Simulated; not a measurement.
**Ca (Fm-3m, 1 atom in the cell): phonons and vibrational spectra**

Task: relax Ca (Fm-3m, 1 atom in the cell), then find its harmonic phonons.

Calculated with an electronic-structure code; DFT PBEsol, scalar-relativistic, plane waves, PAW.

### 1. Set-up

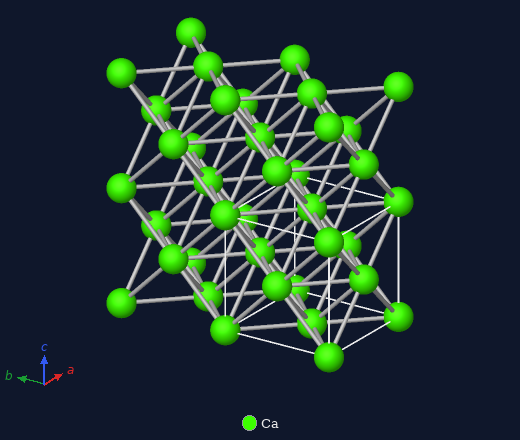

The starting structure, seen from a free direction (calcium green). 1×2×2 cells are drawn. This picture shows the conventional cell, with its axes. Some periodic images of atoms are drawn too.

### 2. Relaxation

Harmonic phonons are second derivatives at a point where the forces vanish, and they are wanted at zero stress, so atoms and cell are relaxed first.

File input.yaml:

```yaml
crystal:
  lattice:
    - [0.0, 2.7942, 2.7942]
    - [2.7942, 0.0, 2.7942]
    - [2.7942, 2.7942, 0.0]
  atoms:
    - { symbol: Ca, position: [0.0, 0.0, 0.0] }
kpoints:
  mp_grid: { grid: [16, 16, 16] }
hamiltonian:
  xc: pbesol
scf:
  occupations: { method: gaussian, width: 0.1 }
output:
  forces: true
  stress: true
  eigenvalues: true
  write_density: true
  write_potential: true
  elf: true
  volumetric_format: npy
relax:
  adjacent_minimum: "off"
  f_tol: 0.005
  max_steps: 80
  cell: { stress_tol: 0.05 }
```

The run is started by

```console
> dft run input.yaml --threads 4 --pin off --max-ram 7168MiB --backend cpu --events-out ev --progress --plain --runs-dir out
```

Numbers of over 12 decimals in the logs are rounded to 6 here.

What it wrote:

```text
Engine: dft, aarch64-unknown-linux-gnu
Pseudopotentials: kind: paw
Pseudopotential: Ca, paw, valence charge 10, recommended cutoff 420 eV (normal), Ca.paw
Functional definition: PBEsol
  exchange = pbesol_x
  correlation = pbesol_c
Crystal: 1 atoms, lattice volume = 43.632 Å³
Basis set: ecut = 420 eV, 869 PW (Γ), exchange–correlation on 54×54×54 points (8 copies of the dense FFT grid, shifted against one another)
Bands: 9, of which v1, the nominal top of the filled ones, is band 5 counted from 1 (4 counted from 0)
Symmetry: 48 space group operations
Space group: Fm-3m (ITA 225), of the structure as read, at distance tolerance 3.5e-5 Å
k-points: 145 of 4096
Non-local potential: Ca, projectors of the file, l = 0: 3, l = 1: 2, l = 2: 2
PAW form: soft (Blöchl's): semilocal exchange-correlation on the pseudo side does not see the compensation charge
PAW frozen core: Ca, regenerated for the run's functional, and the local potential with it (the file was generated under x = pbe(κ = 0.804, μ = 0.219515), c = pbe(β = 0.066725))
PAW one-centre angular grid: Ca, 110 points (default); XC on 64 Gauss nodes
Initial density: superposition of atomic densities (neutral atoms: chi_scale 0, normalization atom), corrected by the library's trained network
Initial wavefunctions: pseudopotential atomic-orbital guess
Functional: x = pbesol(κ = 0.804, μ = 0.123457), c = pbesol(β = 0.046)
SCF iter   1: F=—  HF=-1793.724370 eV  |F-HF|=—  |Δ(HF+E_count)|=         —  Δρ=2.02e-3  dr2=1.78e-3  ethr=1.77e-3  ⟨swp⟩=5.7  Hψ=10547  notcnv=0
preconditioner: auto → none  [metal: Δε(μ)=0.020 eV  Ē_g=3.517 eV  σ=0.100 eV  W_gap=0.11  n_scr=8 (ndim 8)  ℏωp=8.0 eV  f_vac=0.000  D(μ)=1.47/eV (n_scr^D=14)  sad-step TF]
SCF iter   2: F=—  HF=-1793.723892 eV  |F-HF|=—  |Δ(HF+E_count)|=   4.78e-4  Δρ=9.28e-4  dr2=4.06e-4  ethr=1.78e-5  ⟨swp⟩=2.2  Hψ=3028  notcnv=0
SCF iter   3: F=—  HF=-1793.723755 eV  |F-HF|=—  |Δ(HF+E_count)|=   1.37e-4  Δρ=1.38e-4  dr2=6.94e-6  ethr=4.06e-6  ⟨swp⟩=2.7  Hψ=2008  notcnv=0
SCF iter   4: F=—  HF=-1793.723754 eV  |F-HF|=—  |Δ(HF+E_count)|=   1.37e-6  Δρ=2.51e-5  dr2=4.83e-7  ethr=6.94e-8  ⟨swp⟩=2.8  Hψ=1984  notcnv=0
iter 5 did not close the SCF: its close was put off for the readings that it lacked (scf_convergence_deferred on its scf_iter line)
SCF iter   5: F=-1793.723753 eV  HF=-1793.723753 eV  |F-HF|=2.20e-8  |Δ(HF+E_count)|=   2.20e-7  Δρ=6.56e-6  dr2=3.50e-8  ethr=4.83e-9  ⟨swp⟩=2.6  Hψ=2058  notcnv=0
SCF iter   6: F=-1793.723753 eV  HF=-1793.723753 eV  |F-HF|=2.27e-12  |Δ(HF+E_count)|=   1.30e-8  Δρ=2.98e-7  dr2=1.92e-11  ethr=3.50e-10  ⟨swp⟩=5.1  Hψ=6505  notcnv=0
SCF 1 converged in 6 iterations: F = -1793.723753 eV  dr2 = 1.92e-11
  greatest PAW one-centre occupation: 0.996 electrons in one spin orbital (limit 2), on the Ca atom at site 0 (counted from 0), in its partial waves of l = 0
relax step   1: F+E_penalty+E_count = -1793.72375338 eV  Δ(F+E_penalty+E_count) = +0.000e0 eV  max|allowed force component| = 0.000e0 eV/Å  Δτ_max = 0.0000 Å  P = -1.165 GPa  Ω = 43.632 Å³  (6 SCF iters, dr2 threshold 1.00e-7 eV, accepted)
Crystal: 1 atoms, lattice volume = 42.337 Å³
Initial density: handed on by an earlier stage of this run
Initial wavefunctions: those handed on with the density
iter 1 solved again at ethr=7.85e-7 eV; its pass at ethr=3.10e-3 eV (dr2=7.85e-5 eV) is discarded
SCF iter   1: F=—  HF=-1793.731399 eV  |F-HF|=—  |Δ(HF+E_count)|=         —  Δρ=3.76e-4  dr2=8.09e-5  ethr=7.85e-7  ⟨swp⟩=2.3  Hψ=11555  notcnv=0
preconditioner: auto → none  [metal: Δε(μ)=0.007 eV  Ē_g=3.532 eV  σ=0.100 eV  W_gap=0.04  n_scr=8 (ndim 8)  ℏωp=8.1 eV  f_vac=0.000  D(μ)=1.50/eV (n_scr^D=14)]
SCF iter   2: F=—  HF=-1793.731396 eV  |F-HF|=—  |Δ(HF+E_count)|=   2.82e-6  Δρ=2.02e-4  dr2=1.76e-5  ethr=7.85e-7  ⟨swp⟩=1.7  Hψ=1563  notcnv=0
SCF iter   3: F=—  HF=-1793.731398 eV  |F-HF|=—  |Δ(HF+E_count)|=   2.36e-6  Δρ=3.29e-5  dr2=4.25e-7  ethr=1.76e-7  ⟨swp⟩=1.0  Hψ=1305  notcnv=0
SCF iter   4: F=-1793.731398 eV  HF=-1793.731398 eV  |F-HF|=1.23e-9  |Δ(HF+E_count)|=   6.44e-8  Δρ=6.11e-6  dr2=3.45e-9  ethr=1.00e-9  ⟨swp⟩=8.5  Hψ=9630  notcnv=0
SCF 2 converged in 4 iterations: F = -1793.731398 eV  dr2 = 3.45e-9
relax step   2: F+E_penalty+E_count = -1793.73139809 eV  Δ(F+E_penalty+E_count) = -7.645e-3 eV  max|allowed force component| = 0.000e0 eV/Å  Δτ_max = 0.0000 Å  P = -0.715 GPa  Ω = 42.337 Å³  energy of the carried Pulay correction = +6.774e-6 eV  (4 SCF iters, dr2 threshold 1.00e-7 eV, accepted)
Crystal: 1 atoms, lattice volume = 40.429 Å³
Basis set: ecut = 420 eV, 749 PW (Γ), exchange–correlation on 54×54×54 points (8 copies of the dense FFT grid, shifted against one another)
iter 1 solved again at ethr=1.87e-6 eV; its pass at ethr=3.10e-3 eV (dr2=1.87e-4 eV) is discarded
SCF iter   1: F=—  HF=-1793.735423 eV  |F-HF|=—  |Δ(HF+E_count)|=         —  Δρ=6.13e-4  dr2=1.97e-4  ethr=1.87e-6  ⟨swp⟩=2.0  Hψ=11578  notcnv=0
preconditioner: auto → none  [metal: Δε(μ)=0.005 eV  Ē_g=3.604 eV  σ=0.100 eV  W_gap=0.03  n_scr=8 (ndim 8)  ℏωp=8.3 eV  f_vac=0.000  D(μ)=1.52/eV (n_scr^D=14)]
SCF iter   2: F=—  HF=-1793.735418 eV  |F-HF|=—  |Δ(HF+E_count)|=   5.12e-6  Δρ=3.28e-4  dr2=4.36e-5  ethr=1.87e-6  ⟨swp⟩=1.5  Hψ=1496  notcnv=0
SCF iter   3: F=—  HF=-1793.735424 eV  |F-HF|=—  |Δ(HF+E_count)|=   5.69e-6  Δρ=5.01e-5  dr2=9.15e-7  ethr=4.36e-7  ⟨swp⟩=1.0  Hψ=1305  notcnv=0
SCF iter   4: F=-1793.735424 eV  HF=-1793.735424 eV  |F-HF|=3.63e-9  |Δ(HF+E_count)|=   1.19e-7  Δρ=1.03e-5  dr2=9.06e-9  ethr=1.00e-9  ⟨swp⟩=8.9  Hψ=9773  notcnv=0
SCF 3 converged in 4 iterations: F = -1793.735424 eV  dr2 = 9.06e-9
relax step   3: F+E_penalty+E_count = -1793.73542384 eV  Δ(F+E_penalty+E_count) = -4.026e-3 eV  max|allowed force component| = 0.000e0 eV/Å  Δτ_max = 0.0000 Å  P = +0.067 GPa  Ω = 40.429 Å³  energy of the carried Pulay correction = +1.714e-5 eV  (4 SCF iters, dr2 threshold 1.00e-7 eV, accepted)
[...]
relax step   4: F+E_penalty+E_count = -1793.73545378 eV  Δ(F+E_penalty+E_count) = -2.994e-5 eV  max|allowed force component| = 0.000e0 eV/Å  Δτ_max = 0.0000 Å  P = +0.001 GPa  Ω = 40.575 Å³  energy of the carried Pulay correction = +1.633e-5 eV  (3 SCF iters, dr2 threshold 1.11e-8 eV, accepted)
Initial wavefunctions: pseudopotential atomic-orbital guess (no wavefunctions were taken with the density)
iter 1 solved again at ethr=4.11e-8 eV; its pass at ethr=3.10e-3 eV (dr2=4.11e-6 eV) is discarded
SCF iter   1: F=—  HF=-1793.735440 eV  |F-HF|=—  |Δ(HF+E_count)|=         —  Δρ=2.32e-5  dr2=2.62e-8  ethr=4.11e-8  ⟨swp⟩=3.4  Hψ=14759  notcnv=0
preconditioner: auto → none  [metal: Δε(μ)=0.007 eV  Ē_g=3.602 eV  σ=0.100 eV  W_gap=0.04  n_scr=8 (ndim 8)  ℏωp=8.2 eV  f_vac=0.000  D(μ)=1.52/eV (n_scr^D=14)]
SCF iter   2: F=—  HF=-1793.735440 eV  |F-HF|=—  |Δ(HF+E_count)|=   1.13e-7  Δρ=1.12e-5  dr2=5.65e-9  ethr=2.62e-10  ⟨swp⟩=1.9  Hψ=1815  notcnv=0
SCF iter   3: F=—  HF=-1793.735440 eV  |F-HF|=—  |Δ(HF+E_count)|=   3.59e-9  Δρ=7.63e-7  dr2=7.82e-11  ethr=5.65e-11  ⟨swp⟩=3.0  Hψ=2022  notcnv=0
SCF iter   4: F=-1793.735440 eV  HF=-1793.735440 eV  |F-HF|=4.55e-12  |Δ(HF+E_count)|=  1.18e-11  Δρ=1.86e-7  dr2=2.69e-12  ethr=1.00e-12  ⟨swp⟩=5.4  Hψ=5365  notcnv=0
SCF 5 converged in 4 iterations: F = -1793.735440 eV  dr2 = 2.69e-12
relax step   5: F+E_penalty+E_count = -1793.73544022 eV  Δ(F+E_penalty+E_count) = +1.356e-5 eV  max|allowed force component| = 0.000e0 eV/Å  Δτ_max = 0.0000 Å  P = +0.001 GPa  Ω = 40.575 Å³  stress off target by 1.02e-3 GPa  SCF on the basis re-selected at this cell (its energy is not comparable with the rows above)  (4 SCF iters)
basis re-selected at this cell: Δ(F+E_penalty+E_count) = +1.356e-5 eV, ΔP = -0.000 GPa vs the last step (what re-selecting the basis moved, of the pressure what is left beyond the Pulay correction that the steps carried, after the strain that the cell walked since its last selection, with what the two solves' SCF thresholds leave and, on support functions, any second-order correction that the steps lacked; it is no measure of the basis error at this ecutwfc). This SCF's stress stands 1.02e-3 GPa from its target on what of the cell is left free (relax.cell.stress_tol is 5.00e-2 GPa) and its largest allowed force component is 0.00e0 eV/Å (relax.f_tol is 5.00e-3 eV/Å): [rest of the remark cut]
SCF converged after 4 iterations
Free energy (F): -1793.735440 eV
Harris-Foulkes:  -1793.735440 eV  (|F-HF|=4.55e-12)
Internal energy: -1793.727850 eV  (E = F + TS)
E sigma→0 (E₀):  -1793.731645 eV
Entropy (-TS):   -0.007591 eV (-7.591 meV/atom)
Fermi energy:    5.151833 eV
--- Per-component energies (eV) ---
  E_band       = -171.612497
  E_kinetic    = 275.520726
  E_local      = -837.013382  (includes V_loc(G=0)·N_el)
  E_nonlocal   = 64.723460
  E_hartree    = 279.123167
  E_xc         = -134.308336
  E_vxc        = -168.279950  (∫ρ·V_xc dr)
  E_paw        = -836.723836  (= ΣΔE_a)
  E_vpaw       = -64.809688  (= ΣTr[D̂ρ^β])
  E_aug_tail   = -0.000006  (compensation charges beyond the density's cutoff)
  E_ewald      = -605.168438
  E_core_change = 0.118794  (= ΣΔE_core)
  E_smearing   = -0.007591  (= −TS)
  E_closure    = -0.000000  (closes the sum)
  Σ components = -1793.735440   (vs F -1793.735440, Δ=0.00e0)
--- Forces (eV/Å), atoms counted from 1 ---
  atom   1  Ca     0.00000000     0.00000000     0.00000000
  max |Σ_I F_I| component: 5.75e-32 eV/Å
--- Stress (GPa, compression-positive) ---
        0.001021       0.000000       0.000000
        0.000000       0.001021       0.000000
        0.000000       0.000000       0.001021
  P = ⅓ Tr σ = 0.0010 GPa (0.010 kbar)
--- Band table (eV; the first three rows and the last of 145) ---
  k-point 0: bands = ["-36.6137", "-17.6018", "-17.6018", "-17.6018", "1.0483", "7.5263", "7.5263", "7.5263", "8.6543"]
  k-point 1: bands = ["-36.6131", "-17.6081", "-17.6027", "-17.6027", "1.1175", "7.4498", "7.5537", "7.5537", "8.6297"]
  k-point 2: bands = ["-36.6113", "-17.6260", "-17.6051", "-17.6051", "1.3224", "7.2394", "7.6214", "7.6214", "8.5776"]
  k-point 144: bands = ["-36.5915", "-17.7078", "-17.7078", "-17.6624", "5.3266", "5.8535", "5.8535", "7.7899", "9.5726"]
--- Relaxed structure (4 steps of the walk, 4 accepted, 1 SCFs on fresh bases) ---
  F+E_penalty+E_count = -1793.73544022 eV   max|allowed force component| = 0.000e0 eV/Å   (the final SCF, on the basis selected at the relaxed cell)
  cell:  # Å, volume = 40.5747 Å³
    - [0, 2.727356, 2.727356]
    - [2.727356, 0, 2.727356]
    - [2.727356, 2.727356, 0]
  atoms:
    - { symbol: Ca, position: [0.0, 0.0, 0.0] }
```

It took 3.6 s on 4 threads of Arm Neoverse V2, shared host; peak memory 0.38 GiB; 13 s of CPU time.

Relaxation path:

```tsv
step	energy less that of the first step (eV)	largest force component (eV/Å)	pressure (GPa)	volume (Å³)
1	0.0000	0.0000	-1.16	43.63
2	-0.0076	0.0000	-0.72	42.34
3	-0.0117	0.0000	0.07	40.43
4	-0.0117	0.0000	0.00	40.57
5*	-0.0117	0.0000	0.00	40.57
```

Relaxation steps marked * repeat the geometry before them on a plane-wave basis chosen anew for their cell, so energy and pressure can jump there.

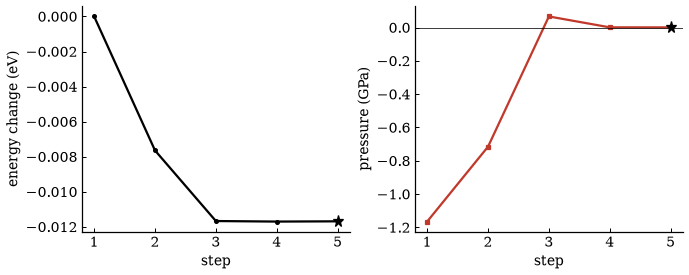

Energy and pressure along the relaxation. Stars mark steps on a basis chosen anew.

```tsv
conventional cell, symmetrised	before	after	change
a (Å)	5.588	5.455	-2.4 %
b (Å)	5.588	5.455	-2.4 %
c (Å)	5.588	5.455	-2.4 %
volume (Å³/atom)	43.63	40.57	-7.0 %
```

The relaxed structure:

```xyz
1
Lattice="0.0000 2.7274 2.7274 2.7274 0.0000 2.7274 2.7274 2.7274 0.0000" Properties=species:S:1:pos:R:3 pbc="T T T"
Ca    0.0000    0.0000    0.0000
```

This step gave:

* pressure: 0.001021 GPa
* volume per atom: 40.57 Å³
* gap on the k-mesh: 0 eV

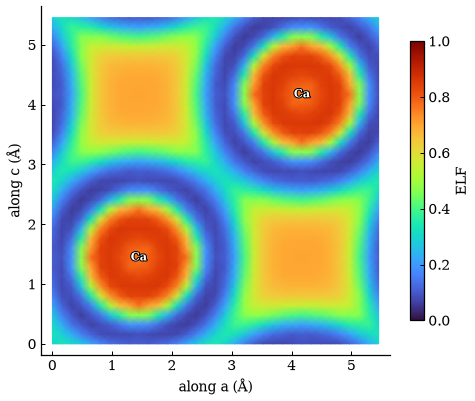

ELF in the ac plane of the conventional cell at fractional y = 0.000, with atoms of Ca within 0.2 Å of it. It is the smooth field of the valence electrons, not physical close to the nuclei. The map starts off the cell's origin, so that atoms lie inside it.

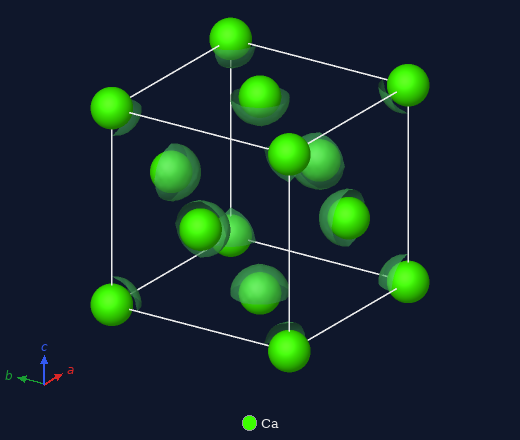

Surface of ELF = 0.78.

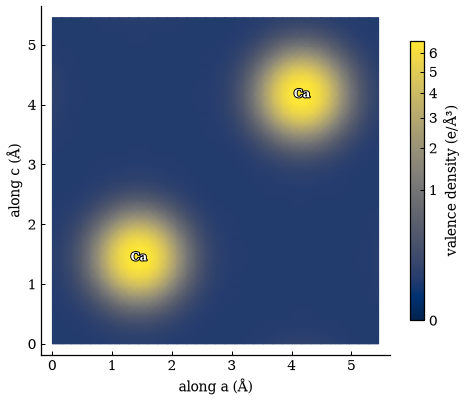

Valence density in the ac plane of the conventional cell at fractional y = 0.000, with atoms of Ca within 0.2 Å of it. It is the smooth field of the valence electrons, not physical close to the nuclei. The map starts off the cell's origin, so that atoms lie inside it. The colour scale is stretched toward low values.

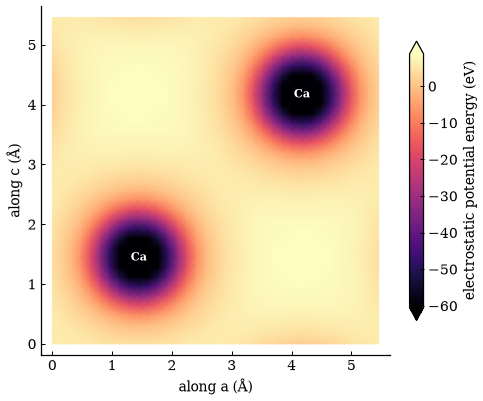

Electrostatic potential energy in the ac plane of the conventional cell at fractional y = 0.000, with atoms of Ca within 0.2 Å of it. With pseudopotentials it is smooth inside the atoms' cores, unlike the true potential. The map starts off the cell's origin, so that atoms lie inside it.

In this step the volume went from 43.63 to 40.57 Å³/atom.

### 3. Relaxing to small forces for the phonons

Phonons need a cell at rest on their own settings, so the relaxation is repeated with tight tolerances on forces and stress on the k mesh and occupations of the first response run.

File input.yaml:

```yaml
crystal:
  lattice:
    - [0.0, 2.7273558997, 2.7273558997]
    - [2.7273558997, 0.0, 2.7273558997]
    - [2.7273558997, 2.7273558997, 0.0]
  atoms:
    - { symbol: Ca, position: [0.0, 0.0, 0.0] }
kpoints:
  mp_grid: { grid: [16, 16, 16] }
hamiltonian:
  xc: pbesol
scf:
  occupations: { method: methfessel_paxton, width: 0.2 }
output:
  forces: true
  stress: true
  eigenvalues: true
relax:
  adjacent_minimum: "off"
  f_tol: 0.001
  max_steps: 60
  cell: { stress_tol: 0.01 }
```

What it wrote:

```text
[...]
Crystal: 1 atoms, lattice volume = 40.575 Å³
Basis set: ecut = 420 eV, 821 PW (Γ), exchange–correlation on 54×54×54 points (8 copies of the dense FFT grid, shifted against one another)
Bands: 9, of which v1, the nominal top of the filled ones, is band 5 counted from 1 (4 counted from 0)
Symmetry: 48 space group operations
[...]
k-points: 145 of 4096
[...]
0.000000       0.000000      -0.006224
  P = ⅓ Tr σ = -0.0062 GPa (-0.062 kbar)
--- Band table (eV; the first three rows and the last of 145) ---
[...]
--- Relaxed structure (2 steps of the walk, 2 accepted, 1 SCFs on fresh bases) ---
[...]
cell:  # Å, volume = 40.5631 Å³
    - [0, 2.727096, 2.727096]
    - [2.727096, 0, 2.727096]
    - [2.727096, 2.727096, 0]
  atoms:
    - { symbol: Ca, position: [0.0, 0.0, 0.0] }
[key lines of the parts left out:]
SCF converged after 4 iterations
Free energy (F): -1793.732982 eV
Fermi energy:    5.153704 eV
```

Run time: 2.1 s. Hardware: 4 threads; peak memory 0.35 GiB; 7.6 s of CPU time.

Little changed from the start: no atom moved by 0.005 Å and no cell edge by 0.1 %.

This step gave:

| Item | Value |
| --- | --- |
| pressure | -0.006224 GPa |
| volume per atom | 40.56 Å³ |

The forces vanish by symmetry and the pressure is -0.006 GPa, within the tolerances set. The cell now holds 40.56 Å³/atom.

[end of part 1 of 2]

[Logs are printed without paths, hosts, clocks, repeated set-up lines and the standing remarks that a program may print on its own settings, such as how far it seeks lower states.]

[Hosts, paths, dates, database ids (printed as entryN), source tags and the programs' standing remarks are cut or masked in the printed files.]
